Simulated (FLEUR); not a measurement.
# BeCo: energy against a fixed spin moment

Wanted: E(M) for BeCo, with its minima.

Program: FLEUR MaX-R8.1. Level of theory: PBE; all-electron FLAPW, Dirac cores, scalar-relativistic bands. Results are calculated unless marked as measured.

## (1) Starting point

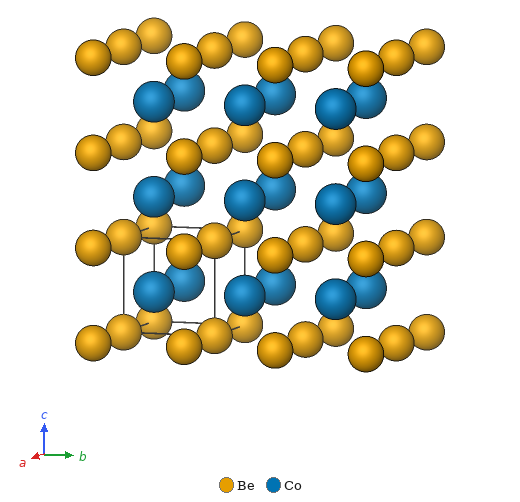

Start, viewed slightly off an axis; beryllium orange, cobalt blue. 2×3×3 cells are drawn. Some periodic images of atoms are drawn too.

## (2) Unconstrained state

The free run tells which range of moments is worth scanning.

inpgen writes inp.xml from crystal.txt; cutoffs, mixing, functional, smearing and local orbitals are then set in the file. The k list default-1 (kpts.xml, not shown) is a Γ-centred 14×14×14 mesh; where the ranks do not divide the number of points, some are split in two of half the weight.

inp.xml

```
<?xml version="1.0" encoding="UTF-8" standalone="no"?>
<fleurInput fleurInputVersion="0.39">
   <comment>
      BeCo
   </comment>
   <calculationSetup>
      <cutoffs Kmax="4.0" Gmax="12.0" GmaxXC="12.0" numbands="0"/>
      <scfLoop itmax="120" minDistance="0.00002" maxIterBroyd="15" imix="Anderson" alpha="0.05" precondParam="0.0" spinf="2.0" sdNocoIR="T"/>
      <coreElectrons ctail="T" frcor="F" kcrel="0" coretail_lmax="0"/>
      <xcFunctional name="pbe" relativisticCorrections="F"/>
      <magnetism jspins="2"/>
      <soc l_soc="F" theta="0.0" phi="0.0" spav="F"/>
      <expertModes spex="0" secvar="F"/>
      <geometryOptimization l_f="F" forcealpha="1.0" forcemix="BFGS" epsdisp="0.00001" epsforce="0.00001"/>
      <ldaU l_linMix="F" mixParam="0.05" spinf="1.0"/>
   </calculationSetup>
   <cell>
      <bzIntegration valenceElectrons="19.0" mode="hist" fermiSmearingEnergy="0.00183747">
         <kPointListSelection listName="default-1"/>
         <xi:include xmlns:xi="http://www.w3.org/2001/XInclude" href="kpts.xml"> </xi:include>
      </bzIntegration>
      <xi:include xmlns:xi="http://www.w3.org/2001/XInclude" href="sym.xml"> </xi:include>
      <bulkLattice scale="1.0">
         <bravaisMatrix>
            <row-1>    4.9246262807075993     0.0000000000000000     0.0000000000000000</row-1>
            <row-2>    0.0000000000000000     4.9246262807075993     0.0000000000000000</row-2>
            <row-3>    0.0000000000000000     0.0000000000000000     4.9246262807075993</row-3>
         </bravaisMatrix>
      </bulkLattice>
   </cell>
   <atomSpecies>
      <species name="Beryllium (Be)" element="Be" atomicNumber="4">
         <mtSphere radius="1.5" gridPoints="497" logIncrement="0.02"/>
         <atomicCutoffs lmax="6" lnonsphr="4"/>
         <electronConfig flipSpins="F">
            <coreConfig>(1s1/2)</coreConfig>
            <valenceConfig>(2s1/2)</valenceConfig>
         </electronConfig>
         <energyParameters s="2" p="2" d="3" f="4"/>
      </species>
      <species name="Cobalt (Co2.001" element="Co" atomicNumber="27">
         <mtSphere radius="2.4" gridPoints="793" logIncrement="0.015"/>
         <atomicCutoffs lmax="10" lnonsphr="8"/>
         <electronConfig flipSpins="F">
            <coreConfig>(1s1/2) (2s1/2) (2p1/2) (2p3/2)</coreConfig>
            <valenceConfig>(3s1/2) (3p1/2) (3p3/2) (4s1/2) (3d3/2) (3d5/2)</valenceConfig>
            <stateOccupation state="(3d3/2)" spinUp="1.5005" spinDown="1.2995"/>
            <stateOccupation state="(3d5/2)" spinUp="3.0" spinDown="1.2"/>
         </electronConfig>
         <energyParameters s="4" p="4" d="3" f="4"/>
         <lo type="SCLO" l="0" n="3" eDeriv="0"/>
         <lo type="SCLO" l="1" n="3" eDeriv="0"/>
      </species>
   </atomSpecies>
   <atomGroups>
      <atomGroup species="Beryllium (Be)">
         <relPos label="                   1">.0000000000 .0000000000 .0000000000</relPos>
         <force calculate="T" relaxXYZ="TTT"/>
      </atomGroup>
      <atomGroup species="Cobalt (Co2.001">
         <relPos label="                   2">1.000/2.000 1.000/2.000 1.000/2.000</relPos>
         <force calculate="T" relaxXYZ="TTT"/>
      </atomGroup>
   </atomGroups>
   <output dos="F" band="F" slice="F">
      <bandDOS minEnergy="-.5*Htr" maxEnergy="0.5*Htr" sigma="0.015" storeEVData="T"/>
      <plotting iplot="0" polar="F">
         <plot TwoD="T" vec1="  1.0  0.0  0.0" vec2="  0.0  1.0  0.0" vec3="  0.0  0.0  1.0" zero="  0.0  0.0  0.0" file="plot"/>
      </plotting>
      <moessbauerParams electricFieldGradient="F" isomerShift="F" coreHyperfine="F" valenceHyperfine="F"/>
   </output>
</fleurInput>
```

crystal.txt

```
BeCo
&input film=F cartesian=F /
2.60600000000  0.00000000000  0.00000000000
0.00000000000  2.60600000000  0.00000000000
0.00000000000  0.00000000000  2.60600000000
1.8897261246
1.0 1.0 1.0

2
4 0.00000000000  0.00000000000  0.00000000000
27 0.50000000000  0.50000000000  0.50000000000 : 2.001

&kpt div1=14 div2=14 div3=14 gamma=T /
```

Started as:

```console
> OMP_NUM_THREADS=1 inpgen -f crystal.txt > inpgen.log  # inp.xml is then edited as shown
> OMP_NUM_THREADS=1 mpirun -n 4 fleur_MPI > fleur.log
```

What it wrote:

```text
Welcome to FLEUR        (www.flapw.de)
      MaX-Release 8.1          (www.max-centre.eu)

 ========== k-point set info ==========
 Selected k-point list: default-1
 k-point list type: mesh
 14 x 14 x 14
 Number of k points: 120

 ------------Calculation Setup---------------------------
 Number of MPI-tasks      :            4
 Number of PE/node        :            4
 Number of OMP-threads    :            1
 k-points in parallel     :            4
 pe's per k-point         :            1
 No of k-point loops      :           30
 Eigenvalue solver        :       lapack
 Number of basis functions:          151
 Approximate size of matrices (H+S) per k-point:         0.000 GB
 --------------------------------------------------------
Nuclear radius smaller than smallest radial mesh point for atom type 1 -- skipping its core isomer shift
 Iteration:     1   Distance:      23.73608974 me/bohr^3
Nuclear radius smaller than smallest radial mesh point for atom type 1 -- skipping its core isomer shift
 Iteration:     2   Distance:      23.54418913 me/bohr^3
Nuclear radius smaller than smallest radial mesh point for atom type 1 -- skipping its core isomer shift
 Iteration:     3   Distance:      22.35778599 me/bohr^3
Nuclear radius smaller than smallest radial mesh point for atom type 1 -- skipping its core isomer shift
 Iteration:     4   Distance:       9.17469988 me/bohr^3
Nuclear radius smaller than smallest radial mesh point for atom type 1 -- skipping its core isomer shift
 Iteration:     5   Distance:       4.14116308 me/bohr^3
Nuclear radius smaller than smallest radial mesh point for atom type 1 -- skipping its core isomer shift
 Iteration:     6   Distance:       5.71344071 me/bohr^3
Nuclear radius smaller than smallest radial mesh point for atom type 1 -- skipping its core isomer shift
 Iteration:     7   Distance:       2.46915624 me/bohr^3
Nuclear radius smaller than smallest radial mesh point for atom type 1 -- skipping its core isomer shift
 Iteration:     8   Distance:       5.14616149 me/bohr^3
Nuclear radius smaller than smallest radial mesh point for atom type 1 -- skipping its core isomer shift
 Iteration:     9   Distance:       0.68523519 me/bohr^3
Nuclear radius smaller than smallest radial mesh point for atom type 1 -- skipping its core isomer shift
 Iteration:    10   Distance:       0.73930882 me/bohr^3
Nuclear radius smaller than smallest radial mesh point for atom type 1 -- skipping its core isomer shift
 Iteration:    11   Distance:       0.56450826 me/bohr^3
Nuclear radius smaller than smallest radial mesh point for atom type 1 -- skipping its core isomer shift
 Iteration:    12   Distance:       0.12690537 me/bohr^3
Nuclear radius smaller than smallest radial mesh point for atom type 1 -- skipping its core isomer shift
 Iteration:    13   Distance:       0.12588210 me/bohr^3
Nuclear radius smaller than smallest radial mesh point for atom type 1 -- skipping its core isomer shift
 Iteration:    14   Distance:       0.04697709 me/bohr^3
Nuclear radius smaller than smallest radial mesh point for atom type 1 -- skipping its core isomer shift
 Iteration:    15   Distance:       0.05468800 me/bohr^3
Nuclear radius smaller than smallest radial mesh point for atom type 1 -- skipping its core isomer shift
 Iteration:    16   Distance:       0.05295181 me/bohr^3
Nuclear radius smaller than smallest radial mesh point for atom type 1 -- skipping its core isomer shift
 Iteration:    17   Distance:       0.03564855 me/bohr^3
Nuclear radius smaller than smallest radial mesh point for atom type 1 -- skipping its core isomer shift
 Iteration:    18   Distance:       0.01201002 me/bohr^3
Nuclear radius smaller than smallest radial mesh point for atom type 1 -- skipping its core isomer shift
 Iteration:    19   Distance:       0.00871542 me/bohr^3
Nuclear radius smaller than smallest radial mesh point for atom type 1 -- skipping its core isomer shift
 Iteration:    20   Distance:       0.00268596 me/bohr^3
Nuclear radius smaller than smallest radial mesh point for atom type 1 -- skipping its core isomer shift
 Iteration:    21   Distance:       0.00474371 me/bohr^3
Nuclear radius smaller than smallest radial mesh point for atom type 1 -- skipping its core isomer shift
 Iteration:    22   Distance:       0.00111386 me/bohr^3
Nuclear radius smaller than smallest radial mesh point for atom type 1 -- skipping its core isomer shift
 Iteration:    23   Distance:       0.00123394 me/bohr^3
Nuclear radius smaller than smallest radial mesh point for atom type 1 -- skipping its core isomer shift
 Iteration:    24   Distance:       0.00004030 me/bohr^3
Nuclear radius smaller than smallest radial mesh point for atom type 1 -- skipping its core isomer shift
 Iteration:    25   Distance:       0.00003292 me/bohr^3
Nuclear radius smaller than smallest radial mesh point for atom type 1 -- skipping its core isomer shift
 Iteration:    26   Distance:       0.00000822 me/bohr^3

 ********************************************************************
 Run finished successfully
 Stop message:
   all done
 ********************************************************************

--- out.xml (last complete iteration) ---
<iteration numberForCurrentRun="   26" overallNumber="   26">
         <energyParameters units="Htr">
            <atomicEP atomType="1" spin="1" branch="2s" branchLowest="-3.27" branchHighest="3.78" value="0.0433473886"/>
            <atomicEP atomType="1" spin="1" branch="2p" branchLowest="-9.99" branchHighest="2.70" value="0.1663789206"/>
            <atomicEP atomType="1" spin="1" branch="3d" branchLowest="-9.99" branchHighest="6.16" value="0.3576370078"/>
            <atomicEP atomType="1" spin="1" branch="4f" branchLowest="-9.99" branchHighest="9.87" value="0.5174122262"/>
            <atomicEP atomType="2" spin="1" branch="4s" branchLowest="-3.16" branchHighest="1.53" value="0.1625730069"/>
            <atomicEP atomType="2" spin="1" branch="4p" branchLowest="-1.80" branchHighest="2.09" value="0.2967751358"/>
            <atomicEP atomType="2" spin="1" branch="3d" branchLowest="-9.99" branchHighest="0.37" value="0.2658510866"/>
            <atomicEP atomType="2" spin="1" branch="4f" branchLowest="-9.99" branchHighest="3.33" value="0.6120933303"/>
            <loAtomicEP atomType="2" spin="1" branch="3s" branchLowest="-32.42" branchHighest="-3.16" value="-3.1581330511"/>
            <loAtomicEP atomType="2" spin="1" branch="3p" branchLowest="-27.68" branchHighest="-1.80" value="-1.8097354261"/>
            <atomicEP atomType="1" spin="2" branch="2s" branchLowest="-3.27" branchHighest="3.78" value="0.0383314450"/>
            <atomicEP atomType="1" spin="2" branch="2p" branchLowest="-9.99" branchHighest="2.70" value="0.1613587366"/>
            <atomicEP atomType="1" spin="2" branch="3d" branchLowest="-9.99" branchHighest="6.16" value="0.3525203983"/>
            <atomicEP atomType="1" spin="2" branch="4f" branchLowest="-9.99" branchHighest="9.87" value="0.5122944411"/>
            <atomicEP atomType="2" spin="2" branch="4s" branchLowest="-3.14" branchHighest="1.54" value="0.1621371029"/>
            <atomicEP atomType="2" spin="2" branch="4p" branchLowest="-1.78" branchHighest="2.10" value="0.2952501135"/>
            <atomicEP atomType="2" spin="2" branch="3d" branchLowest="-9.99" branchHighest="0.39" value="0.2780588553"/>
            <atomicEP atomType="2" spin="2" branch="4f" branchLowest="-9.99" branchHighest="3.34" value="0.6097705847"/>
            <loAtomicEP atomType="2" spin="2" branch="3s" branchLowest="-32.42" branchHighest="-3.14" value="-3.1405411405"/>
            <loAtomicEP atomType="2" spin="2" branch="3p" branchLowest="-27.67" branchHighest="-1.78" value="-1.7925887483"/>
         </energyParameters>
         <bandgap value="0.0184165366" units="eV"/>
         <sumValenceSingleParticleEnergies value="-14.5204788922" units="Htr"/>
         <FermiEnergy value="0.3218364245" units="Htr"/>
         <valenceDensity>
            <mtCharges spin="1">
               <mtCharge atomType="1" total="0.2463971" s="0.0876535" p="0.1506350" d="0.0071971" f="0.0008134"/>
               <mtCharge atomType="2" total="8.4814354" s="1.2462273" p="3.2849132" d="3.9327500" f="0.0141043"/>
            </mtCharges>
            <mtCharges spin="2">
               <mtCharge atomType="1" total="0.2569752" s="0.0899886" p="0.1590008" d="0.0071150" f="0.0007813"/>
               <mtCharge atomType="2" total="8.0691427" s="1.2449326" p="3.2849927" d="3.5212176" f="0.0145722"/>
            </mtCharges>
            <spinDependentCharge spin="1" total="9.6892492" interstitial="0.9614167" mtSpheres="8.7278325"/>
            <spinDependentCharge spin="2" total="9.3107508" interstitial="0.9846330" mtSpheres="8.3261179"/>
            <totalCharge value="19.0000000000"/>
         </valenceDensity>
         <coreStates atomType="     1" atomicNumber="  4" spin="1" kinEnergy="      6.7143120567" eigValSum="     -3.3081445238" lostElectrons=" 0.002681">
            <state n="1" l="0" j="0.5" energy="-3.3081445238" weight="1.0000000000"/>
         </coreStates>
         <coreStates atomType="     1" atomicNumber="  4" spin="2" kinEnergy="      6.7137635174" eigValSum="     -3.3086385484" lostElectrons=" 0.002687">
            <state n="1" l="0" j="0.5" energy="-3.3086385484" weight="1.0000000000"/>
         </coreStates>
         <coreStates atomType="     2" atomicNumber=" 27" spin="1" kinEnergy="    624.8958703823" eigValSum="   -393.8466690618" lostElectrons=" 0.000000">
            <state n="1" l="0" j="0.5" energy="-278.3734779251" weight="1.0000000000"/>
            <state n="2" l="0" j="0.5" energy="-32.4241811768" weight="1.0000000000"/>
            <state n="2" l="1" j="0.5" energy="-28.0461350093" weight="1.0000000000"/>
            <state n="2" l="1" j="1.5" energy="-27.5014374753" weight="2.0000000000"/>
         </coreStates>
         <coreStates atomType="     2" atomicNumber=" 27" spin="2" kinEnergy="    624.9787793024" eigValSum="   -393.8195514493" lostElectrons=" 0.000000">
            <state n="1" l="0" j="0.5" energy="-278.3735011836" weight="1.0000000000"/>
            <state n="2" l="0" j="0.5" energy="-32.4158680830" weight="1.0000000000"/>
            <state n="2" l="1" j="0.5" energy="-28.0399877981" weight="1.0000000000"/>
            <state n="2" l="1" j="1.5" energy="-27.4950971923" weight="2.0000000000"/>
         </coreStates>
         <allElectronCharges>
            <spinDependentCharge spin="1" total="15.6892492" interstitial="0.9640283" mtSpheres="14.7252209"/>
            <spinDependentCharge spin="2" total="15.3107508" interstitial="0.9872500" mtSpheres="14.3235008"/>
            <totalCharge value="30.9999999922"/>
         </allElectronCharges>
         <magneticMomentsInMTSpheres units="muBohr">
            <globalMagMoment atomType="1" vec="0.00000   0.00000  -0.01057"/>
            <localMagMoment atomType="1" vec="0.00000   0.00000  -0.01057"/>
            <globalMagMoment atomType="2" vec="0.00000   0.00000   0.41229"/>
            <localMagMoment atomType="2" vec="0.00000   0.00000   0.41229"/>
         </magneticMomentsInMTSpheres>
         <moessbauerParams unitsHFF="kG" unitsIS="e/bohr^3" unitsEFG="Htr/bohr^2">
         </moessbauerParams>
         <totalEnergy value="    -1408.2700922696" units="Htr">
            <sumOfEigenvalues value="     -808.8034824754">
               <coreElectrons value="-794.2830035832"/>
               <valenceElectrons value="-14.5204788922"/>
            </sumOfEigenvalues>
            <densityCoulombPotentialIntegral value="-2156.2947964767"/>
            <densityEffectivePotentialIntegral value="-2237.5871005033"/>
            <chargeDenXCDenIntegral value="-62.6373856269"/>
            <FockExchangeEnergyValence value="0.0000000000"/>
            <FockExchangeEnergyCore value="0.0000000000"/>
            <atomTypeDependentContributions atomType="1">
               <electronNucleiInteractionDifferentMTs value="15.7564476180"/>
               <MadelungTerm value="-2.1910824410"/>
            </atomTypeDependentContributions>
            <atomTypeDependentContributions atomType="2">
               <electronNucleiInteractionDifferentMTs value="1671.5833526936"/>
               <MadelungTerm value="-6.7380436797"/>
            </atomTypeDependentContributions>
            <tkbTimesEntropy value="0.0005545611"/>
            <freeEnergy value="-1408.2706468306"/>
            <extrapolationTo0K value="-1408.2703695501"/>
         </totalEnergy>
         <densityConvergence units="me/bohr^3">
            <chargeDensity spin="1" distance="0.0000043242"/>
            <chargeDensity spin="2" distance="0.0000041026"/>
            <overallChargeDensity distance="0.0000018571"/>
            <spinDensity distance="0.0000082226"/>
         </densityConvergence>
      </iteration>
```

Run time: 16 s. Hardware: 4 MPI ranks of AMD EPYC 9R14 (Zen 4), shared host; peak memory 0.25 GiB; 62 s of CPU time.

Spin moment in the muffin-tin sphere by atom:

```
atom  spin moment in the muffin-tin sphere (μB)
 Be1                                     -0.011
 Co2                                      0.412
```

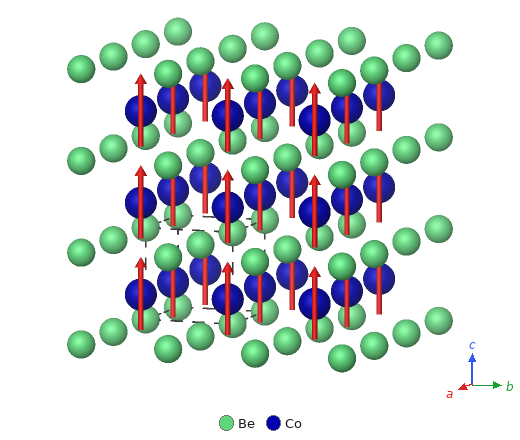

Spin moment in the muffin-tin sphere as arrows, the longest 0.412 μB. Up and down stand for the sign. Arrows give size and sign along the axis of quantisation, drawn up and down the page. 3×3×3 cells are drawn. Some periodic images of atoms are drawn too.

This step gave:

| Quantity | Value |
| --- | --- |
| free energy | -38320.9965 eV |
| program's band gap on this mesh (in a metal only a level spacing) | 0.01842 eV |
| magnetization | 0.3785 μB |
| final state | ferromagnetic |

After 26 cycles the largest moment stands at 0.412 μB.

[end of part 1 of 2]

[Logs and program files are shortened in this print: banners, set-up blocks, solver, clock and traceback lines can be left out without a mark of their own.]

[Logs are printed without paths, hosts, clocks, repeated set-up lines and the standing remarks that a program may print on its own settings, such as how far it seeks lower states.]

[Hosts, paths, dates, database ids (printed as entryN), source tags and the programs' standing remarks are cut or masked in the printed files.]

[Where a cell is said to come from a database of computed structures, the database is the Materials Project.]
